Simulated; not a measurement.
# Where the states of ZnBr₂ lie

ZnBr₂, monoclinic, space group C2/m (No. 12); a = 6.321 Å, b = 4.281 Å, c = 7.066 Å and β = 100.1°. Calculated with the r²SCAN functional (a plane-wave cutoff of 500 eV and 8 × 8 × 4 k-points); the density of states was taken on 12 × 12 × 6 k-points. The curves are smoothed (Gaussian, σ = 0.1 eV). Zero is the top of the valence band. Much of the empty weight without a curve is what the projection leaves unassigned; the run counts them as Zn 4p, though other empty shells have a part in them.

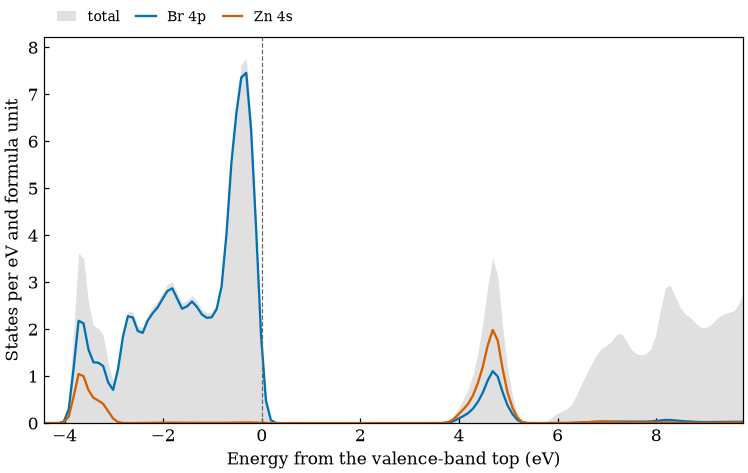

**Which shell makes up most of the top of the valence band?** Nearly all Br 4p (96 %), counted over the uppermost 1 eV.

**How wide is the gap?** About 3.8 eV.

**What are the lowest empty states made of?** A mix of Zn 4s (57 %) and Br 4p (31 %), counted over 1.5 eV from the edge.

**Where in the plot is the highest peak of filled states, and what makes it?** Near −0.3 eV; almost purely Br 4p (96 %).

r²SCAN as a rule gives too small a gap. The structure is taken as given: this run doesn't tell whether it is the form that the compound takes at room conditions.

Run time: 31 s on 2 threads of Arm Neoverse V2, shared host (SCF, fields at the nuclei and DOS, r2SCAN, ZnBr2, 3 atoms, k-mesh 8×8×4, cutoff 500 eV, dense mesh 12×12×6).
